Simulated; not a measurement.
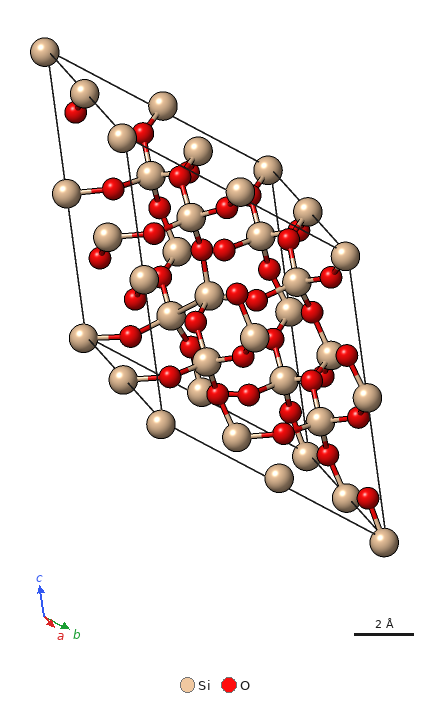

*The structure as given in the input (ball-and-stick view of the cell of the calculation, seen slightly off an axis). An atom can appear more than once, as a periodic image.*

Run report: Si16O31 (charge +1), single-point calculation (part 1 of 2)

- system: Si16O31 (defect cell, 47 atoms in the cell, total charge +1)
- method: DFT PBE, scalar-relativistic, plane waves, PAW, spin-polarised

The structure derives from an entry of the Crystallography Open Database.

Input:
```yaml
crystal:
  lattice:
    - [9.4962, 0.0, 0.0]
    - [0.0, 9.4962, 0.0]
    - [-4.7481, -4.7481, 7.488]
  atoms:
    - { symbol: Si, position: [-0.0149606171, -0.0079468313, -0.0153868217] }
    - { symbol: Si, position: [8.16005e-05, 0.0008157764, 0.4980901099] }
    - { symbol: Si, position: [0.4979173502, 0.0124114838, 0.5002872845] }
    - { symbol: Si, position: [0.4931057382, -0.0043527758, -0.006517119] }
    - { symbol: Si, position: [0.0039495315, 0.4950313667, 0.500615891] }
    - { symbol: Si, position: [0.0280079926, 0.513552974, 0.0245328303] }
    - { symbol: Si, position: [0.506224959, 0.5016134013, 0.0054636544] }
    - { symbol: Si, position: [0.4637283114, 0.474464455, 0.4759449474], spin: 0.2 }
    - { symbol: Si, position: [0.1614753327, 0.3732958638, 0.2736292443], spin: 0.2 }
    - { symbol: Si, position: [0.1325037589, 0.3770755885, 0.7563241373] }
    - { symbol: Si, position: [0.6404489774, 0.3823442835, 0.7650162506] }
    - { symbol: Si, position: [0.6214645572, 0.3693033427, 0.2491445393] }
    - { symbol: Si, position: [0.1193828277, 0.8709916672, 0.7442961687] }
    - { symbol: Si, position: [0.1275321574, 0.886984698, 0.2494735491] }
    - { symbol: Si, position: [0.6254096407, 0.8776358538, 0.2517329438] }
    - { symbol: Si, position: [0.5974398084, 0.8638390278, 0.7251361081] }
    - { symbol: O, position: [0.320020271, 0.5009309592, 0.8756062428] }
    - { symbol: O, position: [0.8323830252, 0.5000762391, 0.9051489198] }
    - { symbol: O, position: [0.8126960648, 0.4878972791, 0.3749865596] }
    - { symbol: O, position: [0.3055903267, 1.0001418258, 0.8740768154] }
    - { symbol: O, position: [0.312715995, 1.0196972091, 0.3748978778] }
    - { symbol: O, position: [0.812740408, 1.0040348469, 0.3749651915] }
    - { symbol: O, position: [0.7931222923, 0.9694476767, 0.844260798] }
    - { symbol: O, position: [0.1053794413, 0.1819320386, 0.1055340499], spin: 0.2 }
    - { symbol: O, position: [0.1280614226, 0.1877341307, 0.6302199086] }
    - { symbol: O, position: [0.6333529094, 0.1951515867, 0.6294157676] }
    - { symbol: O, position: [0.6202369143, 0.1824156876, 0.1193562395] }
    - { symbol: O, position: [0.123933772, 0.6848907266, 0.6209581778] }
    - { symbol: O, position: [0.1382022195, 0.7040028287, 0.1264498242] }
    - { symbol: O, position: [0.6308075568, 0.6900141139, 0.1338263548] }
    - { symbol: O, position: [0.5530481547, 0.6715293472, 0.5687511272], spin: 0.2 }
    - { symbol: O, position: [0.0778442537, 0.3753738691, 0.385049304], spin: 0.2 }
    - { symbol: O, position: [0.0784190928, 0.3824246278, 0.8893815595] }
    - { symbol: O, position: [0.5715335445, 0.3765681944, 0.8836299629] }
    - { symbol: O, position: [0.5473265765, 0.365117498, 0.364489306], spin: 0.2 }
    - { symbol: O, position: [0.0542022174, 0.8677845378, 0.8662248061] }
    - { symbol: O, position: [0.0656372767, 0.8809464434, 0.3730845952] }
    - { symbol: O, position: [0.5597387041, 0.8826951772, 0.376629314] }
    - { symbol: O, position: [0.5472958439, 0.8679852044, 0.8605131642] }
    - { symbol: O, position: [0.0720411183, 0.4774862075, 0.1807537437], spin: 0.2 }
    - { symbol: O, position: [0.0053346216, 0.4379905065, 0.6305011182] }
    - { symbol: O, position: [0.5199250635, 0.4511900987, 0.6440585209], spin: 0.2 }
    - { symbol: O, position: [0.5015794152, 0.4387765243, 0.1287041069] }
    - { symbol: O, position: [-0.0052339355, 0.9310903528, 0.6160193878] }
    - { symbol: O, position: [-0.0079013253, 0.9405010536, 0.120228597] }
    - { symbol: O, position: [0.4974739744, 0.932409836, 0.1195617566] }
    - { symbol: O, position: [0.4873341513, 0.9525647533, 0.6234262663] }
magnetization:
  spin_polarized: true
total_charge: 1
basis:
  ecutwfc: 420
  fft_grid_basis: typed
kpoints:
  mp_grid: { grid: [2, 2, 2] }
hamiltonian:
  xc: pbe
  pseudopotentials: { kind: paw }
scf:
  occupations: { method: gaussian, width: 0.05 }
output:
  forces: true
  stress: false
  eigenvalues: true
  bader: true
  write_density: true
  volumetric_format: npy
  populations: true
```

Hardware: 4 threads of Arm Neoverse V2, 24 GiB of memory available, shared host.

Run as:
```bash
dft run input.yaml --threads 4 --pin off --max-ram 10240MiB --backend cpu --events-out ev --progress --plain --runs-dir out
```

Output:
```
Engine: dft, aarch64-unknown-linux-gnu
Pseudopotentials: kind: paw
Pseudopotential: Si, paw, valence charge 4, recommended cutoff 420 eV (normal), Si.paw
Pseudopotential: O, paw, valence charge 6, recommended cutoff 420 eV (normal), O.paw
Functional definition: PBE
  parameter kappa = 0.804
  parameter beta = 0.06672455060314922
  exchange = pbe_x(kappa = kappa, mu = beta*pi^2/3)
  correlation = pbe_c(beta = beta)
Crystal: 47 atoms, lattice volume = 675.251 Å³
Basis set: ecut = 420 eV, 13185 PW (Γ), exchange–correlation on 128×128×144 points (8 copies of the dense FFT grid, shifted against one another)
Bands: 173, of which v1, the nominal top of the filled ones, is band 125 counted from 1 (124 counted from 0)
Symmetry: 1 space group operations
Space group: P1 (ITA 1), of the structure as read, at distance tolerance 8.8e-5 Å
Magnetic group: BNS 1.1 (UNI 1), of the structure as read, at distance tolerance 8.8e-5 Å
k-points: 8
Non-local potential: Si, projectors of the file, l = 0: 2, l = 1: 2, l = 2: 2
Non-local potential: O, projectors of the file, l = 0: 2, l = 1: 2, l = 2: 1
PAW form: soft (Blöchl's): semilocal exchange-correlation on the pseudo side does not see the compensation charge
PAW one-centre angular grid: Si, 110 points (default); XC on 64 Gauss nodes
PAW one-centre angular grid: O, 110 points (default); XC on 64 Gauss nodes
Initial density: superposition of atomic densities (chi_scale 0.1, normalization cell, long waves kept (reshape's long-wave potential 0.17 eV rms))
Starting moments: Σ|m| = 1.6 μB on 8 of 47 sites
Initial wavefunctions: pseudopotential atomic-orbital guess
Functional: x = pbe(κ = 0.804, μ = 0.2195149727645171), c = pbe(β = 0.06672455060314922)
SCF iter   1: F=—  HF=-27845.122127 eV  |F-HF|=—  |Δ(HF+E_count)|=         —  Δρ=6.45e-2 (↑6.20e-2 ↓6.45e-2)  dr2=1.00e2  dr2_m=1.85e-1  M=0.990 μB ∫|m|=1.052 μB  β_m=0.30  ethr=3.10e-3  ⟨swp⟩=6.2  Hψ=12496  notcnv=0  defer=217
preconditioner: auto → Resta (q_TF=auto, 2.310 Å⁻¹)  ε∞=2.6  [insulator: Δε(μ)=0.129 eV  Ē_g=17.681 eV  σ=0.050 eV  W_gap=0.93  n_scr=144 (ndim 8)  ℏωp=22.5 eV  f_vac=0.101  D(μ)=0.68/eV (n_scr^D=0)  ε∞_Penn≈2.6]
spin=Collinear: Resta preconditioning applied to the charge; magnetization (m = ρ↑ − ρ↓) channel mixes plain (no charge-response kernel on spin).
SCF iter   2: F=—  HF=-27820.588574 eV  |F-HF|=—  |Δ(HF+E_count)|=    2.45e1  Δρ=2.77e-2 (↑2.71e-2 ↓2.77e-2)  dr2=1.91e1  dr2_m=6.40e-2  M=0.981 μB ∫|m|=1.031 μB  β_m=0.30  ethr=3.10e-3  ⟨swp⟩=3.0  Hψ=5388  notcnv=0  defer=667
SCF iter   3: F=—  HF=-27816.643067 eV  |F-HF|=—  |Δ(HF+E_count)|=    3.95e0  Δρ=1.70e-2 (↑1.56e-2 ↓1.70e-2)  dr2=4.33e0  dr2_m=1.11e-1  M=0.249 μB ∫|m|=0.378 μB  β_m=0.30  ethr=3.10e-3  ⟨swp⟩=2.7  Hψ=4979  notcnv=0  defer=666
SCF iter   4: F=—  HF=-27816.502828 eV  |F-HF|=—  |Δ(HF+E_count)|=   1.40e-1  Δρ=1.10e-2 (↑1.09e-2 ↓1.10e-2)  dr2=1.83e0  dr2_m=1.95e-2  M=0.902 μB ∫|m|=0.942 μB  β_m=0.30  ethr=1.74e-3  ⟨swp⟩=2.9  Hψ=2219  notcnv=0  defer=666
SCF iter   5: F=—  HF=-27816.651211 eV  |F-HF|=—  |Δ(HF+E_count)|=   1.48e-1  Δρ=5.09e-3 (↑3.54e-3 ↓5.09e-3)  dr2=9.17e-1  dr2_m=2.06e-2  M=0.961 μB ∫|m|=1.004 μB  β_m=0.30  ethr=7.36e-4  ⟨swp⟩=4.0  Hψ=4876  notcnv=0  defer=668
Mixer restart at iter 5: flushing history
spin-set hold released at iteration 5 (site moments contracting): the magnetisation degrees of freedom join the quasi-Newton model from the next iteration; the mixer history was flushed
SCF iter   6: F=—  HF=-27816.502741 eV  |F-HF|=—  |Δ(HF+E_count)|=   1.48e-1  Δρ=2.22e-3 (↑1.66e-3 ↓2.22e-3)  dr2=1.70e-1  dr2_m=6.71e-3  M=0.967 μB ∫|m|=1.014 μB  β_m=0.38  ethr=3.68e-4  ⟨swp⟩=3.2  Hψ=2955  notcnv=0  defer=668
SCF iter   7: F=—  HF=-27816.503262 eV  |F-HF|=—  |Δ(HF+E_count)|=   5.21e-4  Δρ=2.26e-3 (↑1.06e-3 ↓2.26e-3)  dr2=6.66e-2  dr2_m=8.31e-3  M=0.828 μB ∫|m|=0.890 μB  β_m=0.44  ethr=6.83e-5  ⟨swp⟩=2.1  Hψ=3299  notcnv=0  defer=667
SCF iter   8: F=—  HF=-27816.509282 eV  |F-HF|=—  |Δ(HF+E_count)|=   6.02e-3  Δρ=1.08e-3 (↑7.64e-4 ↓1.08e-3)  dr2=2.90e-2  dr2_m=1.84e-3  M=0.951 μB ∫|m|=1.004 μB  β_m=0.47  ethr=2.68e-5  ⟨swp⟩=2.5  Hψ=3672  notcnv=0  defer=667
SCF iter   9: F=—  HF=-27816.513085 eV  |F-HF|=—  |Δ(HF+E_count)|=   3.80e-3  Δρ=5.49e-4 (↑3.95e-4 ↓5.49e-4)  dr2=7.36e-3  dr2_m=3.69e-4  M=0.940 μB ∫|m|=0.998 μB  β_m=0.43  ethr=1.17e-5  ⟨swp⟩=2.5  Hψ=3562  notcnv=0  defer=667
SCF iter  10: F=—  HF=-27816.514954 eV  |F-HF|=—  |Δ(HF+E_count)|=   1.87e-3  Δρ=3.42e-4 (↑1.35e-4 ↓3.42e-4)  dr2=1.51e-3  dr2_m=1.22e-4  M=0.933 μB ∫|m|=0.996 μB  β_m=0.72  ethr=2.95e-6  ⟨swp⟩=2.5  Hψ=3814  notcnv=0  defer=667
SCF iter  11: F=—  HF=-27816.515613 eV  |F-HF|=—  |Δ(HF+E_count)|=   6.59e-4  Δρ=3.81e-4 (↑2.41e-4 ↓3.81e-4)  dr2=2.81e-3  dr2_m=7.45e-5  M=0.951 μB ∫|m|=1.016 μB  β_m=0.53  ethr=6.08e-7  ⟨swp⟩=2.1  Hψ=3936  notcnv=0  defer=667
SCF iter  12: F=—  HF=-27816.515261 eV  |F-HF|=—  |Δ(HF+E_count)|=   3.52e-4  Δρ=7.64e-5 (↑6.06e-5 ↓7.64e-5)  dr2=5.00e-5  dr2_m=2.20e-5  M=0.950 μB ∫|m|=1.017 μB  β_m=0.64  ethr=6.08e-7  ⟨swp⟩=2.0  Hψ=3620  notcnv=0  defer=667
SCF iter  13: F=—  HF=-27816.515929 eV  |F-HF|=—  |Δ(HF+E_count)|=   6.69e-4  Δρ=3.94e-5 (↑3.46e-5 ↓3.94e-5)  dr2=2.64e-5  dr2_m=3.69e-6  M=0.957 μB ∫|m|=1.025 μB  β_m=0.71  ethr=2.01e-8  ⟨swp⟩=2.1  Hψ=4534  notcnv=0  defer=667
SCF iter  14: F=—  HF=-27816.515931 eV  |F-HF|=—  |Δ(HF+E_count)|=   1.29e-6  Δρ=2.26e-5 (↑2.26e-5 ↓2.19e-5)  dr2=9.65e-6  dr2_m=8.77e-7  M=0.958 μB ∫|m|=1.027 μB  β_m=0.63  ethr=1.06e-8  ⟨swp⟩=2.0  Hψ=3501  notcnv=0  defer=667
SCF iter  15: F=—  HF=-27816.515930 eV  |F-HF|=—  |Δ(HF+E_count)|=   4.23e-7  Δρ=1.61e-5 (↑8.40e-6 ↓1.61e-5)  dr2=2.30e-6  dr2_m=5.65e-7  M=0.959 μB ∫|m|=1.028 μB  β_m=0.55  ethr=3.87e-9  ⟨swp⟩=2.0  Hψ=3543  notcnv=0  defer=667
SCF iter  16: F=—  HF=-27816.515930 eV  |F-HF|=—  |Δ(HF+E_count)|=   2.66e-9  Δρ=1.01e-5 (↑3.76e-6 ↓1.01e-5)  dr2=8.96e-7  dr2_m=2.34e-7  M=0.959 μB ∫|m|=1.028 μB  β_m=0.51  ethr=9.24e-10  ⟨swp⟩=2.4  Hψ=3389  notcnv=0  defer=667
SCF iter  17: F=—  HF=-27816.515930 eV  |F-HF|=—  |Δ(HF+E_count)|=   2.68e-9  Δρ=2.80e-6 (↑2.65e-6 ↓2.80e-6)  dr2=1.75e-7  dr2_m=1.57e-8  M=0.960 μB ∫|m|=1.029 μB  β_m=0.51  ethr=3.60e-10  ⟨swp⟩=2.3  Hψ=3880  notcnv=0  defer=667
SCF iter  18: F=—  HF=-27816.515930 eV  |F-HF|=—  |Δ(HF+E_count)|=   5.75e-8  Δρ=1.68e-6 (↑1.13e-6 ↓1.68e-6)  dr2=3.23e-8  dr2_m=6.23e-9  M=0.960 μB ∫|m|=1.029 μB  β_m=0.52  ethr=4.02e-11  ⟨swp⟩=15.2  Hψ=16395  notcnv=0
SCF iter  19: F=—  HF=-27816.515930 eV  |F-HF|=—  |Δ(HF+E_count)|=   2.35e-8  Δρ=9.36e-7 (↑4.59e-7 ↓9.36e-7)  dr2=7.91e-9  dr2_m=1.63e-9  M=0.960 μB ∫|m|=1.029 μB  β_m=0.54  ethr=1.30e-11  ⟨swp⟩=3.1  Hψ=6491  notcnv=0
SCF iter  20: F=-27816.515930 eV  HF=-27816.515930 eV  |F-HF|=2.40e-10  |Δ(HF+E_count)|=   3.86e-9  Δρ=3.32e-7 (↑2.02e-7 ↓3.32e-7)  dr2=1.83e-9  dr2_m=9.96e-11  M=0.960 μB ∫|m|=1.029 μB  ethr=3.18e-12  ⟨swp⟩=3.3  Hψ=6412  notcnv=0
SCF 1 converged in 20 iterations: F = -27816.515930 eV  dr2 = 1.83e-9
  greatest PAW one-centre occupation: 0.864 electrons in one spin orbital (limit 2), on the O atom at site 31 (counted from 0), in its partial waves of l = 0
```

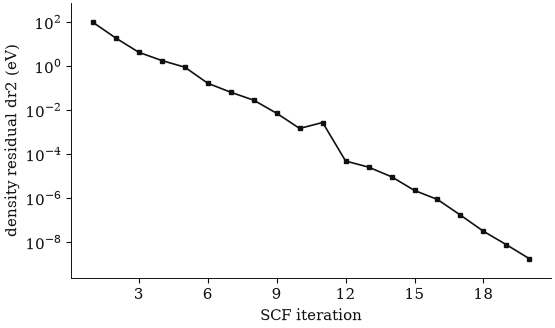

*Convergence of the self-consistent field: density residual dr2 against the SCF iteration.*

The residual falls almost steadily, with no more than small rises.

```
SCF converged after 20 iterations
Magnetization: 0.9598 μB (124.9799 up, 124.0201 down)
Absolute magnetization: 1.0316 μB (∫|ρ↑−ρ↓|, with the PAW one-centre terms)
Spin contamination: 0.0108 ħ² per cell (⟨S²⟩ above its minimum at these occupations)
Per-site moments (μB) at R_I (Å): [(1.7082127443049336e-6, 0.6708796586459655), (-0.00013857330086902852, 0.6704462096952667), (-0.00017632124697343265, 0.6711521083905266), (-0.00017036360791168728, 0.6701906599685598), (-0.0002631575754769404, 0.6716720114196073), (-0.0005861054446776294, 0.6707086071224513), (-0.00016012351531811543, 0.670222529754949), (0.012724026201886935, 0.6769908728761025), (0.012719261267516681, 0.6769690318517391), (-0.000170063261625553, 0.6701898935851673), (3.970240380584171e-6, 0.6708981342122796), (-0.0002635352779365777, 0.6716529849174554), (-0.00016025842895008136, 0.6702179752352945), (-0.0001761914057876412, 0.6711682839926828), (-0.0001386476706219686, 0.6704491267492941), (-0.0005876127222908545, 0.6707119086667241), (0.012454668196653368, 0.6707467235805735), (0.032415494302965704, 0.6708981342122796), (0.022182993521787726, 0.6717664339189636), (0.012459904370010995, 0.6707392276011356), (0.0064662521895612595, 0.6748549001088092), (0.012197162427695437, 0.6721462748835088), (0.032548664417689506, 0.6708796586459655), (0.030417691649026288, 0.6719558487320431), (0.008513758890044135, 0.6701898935851673), (0.008141436376214908, 0.6711521083905266), (0.007970057863027897, 0.670590087083639), (0.008623363212478917, 0.6708220980016555), (0.016217985507926434, 0.6713784326804325), (0.008904730866881788, 0.6707848357152694), (0.056172815149198585, 0.6713309943452975), (0.05242047367621941, 0.6724753149570764), (0.0083962894730116, 0.6704974301792431), (0.01843847668735409, 0.670222529754949), (0.05244624815724404, 0.6724872685990567), (0.018481449205166305, 0.6702179752352945), (0.009718052716506848, 0.6717147901640597), (0.0096977363295002, 0.671723255012934), (0.008394785668613526, 0.6704979544144511), (0.05610962955286161, 0.6713376608952735), (0.007941372673419662, 0.6705775554462405), (0.03034311708153084, 0.6719686788664421), (0.008658835274429797, 0.6707921239669242), (0.008906315434498666, 0.6707849915221724), (0.008126319481609003, 0.6711682839926828), (0.008505998386053105, 0.6701906599685598), (0.01625112146867132, 0.6713825189685275)]
Free energy (F): -27816.515930 eV
Harris-Foulkes:  -27816.515930 eV  (|F-HF|=2.40e-10)
Internal energy: -27816.502992 eV  (E = F + TS)
E sigma→0 (E₀):  -27816.509461 eV
Entropy (-TS):   -0.012938 eV (-0.275 meV/atom)
Fermi energy:    1.185674 eV
--- Per-component energies (eV) ---
  E_band       = -1352.406301
  E_kinetic    = 6226.062209
  E_local      = -17180.734164  (includes V_loc(G=0)·N_el)
  E_nonlocal   = 1869.956202
  E_hartree    = 6297.125744
  E_xc         = -3180.198967
  E_vxc        = -3680.518833  (∫ρ·V_xc dr)
  E_paw        = -13134.401474  (= ΣΔE_a)
  E_vpaw       = -1181.502786  (= ΣTr[D̂ρ^β])
  E_aug_tail   = 0.079876  (compensation charges beyond the density's cutoff)
  E_ewald      = -8714.392419
  E_smearing   = -0.012938  (= −TS)
  E_closure    = 0.000000  (closes the sum)
  E_deformation_potential = 10.509913  (in the stress; not in F)
  Σ components = -27816.515930   (vs F -27816.515930, Δ=0.00e0)
--- Forces (eV/Å), atoms counted from 1 ---
  atom   1  Si     0.00706799    -0.56813691    -0.06617806
  atom   2  Si    -0.01594290    -0.00486617     0.01069209
  atom   3  Si     0.06178463     0.06535275    -0.16962576
  atom   4  Si    -0.08759211    -0.10976024     0.04736596
  atom   5  Si    -0.45412870     0.21299024     0.65162032
  atom   6  Si     0.40027225     0.49443335    -0.45525727
  atom   7  Si    -0.09405764     0.17878772     0.09569877
  atom   8  Si     1.45831498    -0.21245751     1.30467952
  atom   9  Si    -1.45950488    -0.20994291    -1.30522987
  atom  10  Si     0.08726833    -0.10955290    -0.04723691
  atom  11  Si    -0.00551954    -0.56677293     0.06717745
  atom  12  Si     0.45411677     0.21360409    -0.65094078
  atom  13  Si     0.09490497     0.17880873    -0.09659484
  atom  14  Si    -0.06214627     0.06476838     0.16807448
  atom  15  Si     0.01615950    -0.00510111    -0.01073798
  atom  16  Si    -0.40079904     0.49316450     0.45561959
  atom  17  O      0.01535009    -0.01201094    -0.01393980
  atom  18  O     -0.08152749    -0.01845931     0.10024321
  atom  19  O      0.00009138    -0.08733464     0.00002706
  atom  20  O     -0.01511096    -0.01205081     0.01424089
  atom  21  O     -0.00012372     0.01200161     0.00004407
  atom  22  O     -0.00030674     0.01987412    -0.00017617
  atom  23  O      0.08088127    -0.01773847    -0.10001156
  atom  24  O      0.23768171     0.51453424     0.55684873
  atom  25  O     -0.00920146     0.05845937     0.03047553
  atom  26  O     -0.03702826     0.14019301     0.08477718
  atom  27  O     -0.04024873     0.09625730     0.15972731
  atom  28  O      0.03139304    -0.15850491    -0.16885680
  atom  29  O     -0.03040022    -0.18697148    -0.06452740
  atom  30  O      0.00282000    -0.07989222    -0.05075523
  atom  31  O     -0.18578035    -0.38725558    -0.53365910
  atom  32  O      0.81592590    -0.01007796    -0.16901505
  atom  33  O     -0.17052377    -0.02072202     0.17943539
  atom  34  O      0.14787398     0.05600737    -0.08562777
  atom  35  O     -0.81423373    -0.00920145     0.16835537
  atom  36  O     -0.14920777     0.05569250     0.08556005
  atom  37  O      0.04115731    -0.02241231    -0.05854373
  atom  38  O     -0.04015120    -0.02230718     0.05843376
  atom  39  O      0.17012360    -0.02011831    -0.17991286
  atom  40  O      0.18717677    -0.38787949     0.53414611
  atom  41  O      0.03990166     0.09672022    -0.16031185
  atom  42  O     -0.23813444     0.51547716    -0.55643472
  atom  43  O     -0.03228208    -0.15945941     0.16955219
  atom  44  O     -0.00311317    -0.07991847     0.05089426
  atom  45  O      0.03704828     0.14082880    -0.08469157
```

The run behind this (47 atoms in its input) took 2.9 min (wall time) on 4 threads of Arm Neoverse V2. The machine was shared with other jobs. The program was a development build.
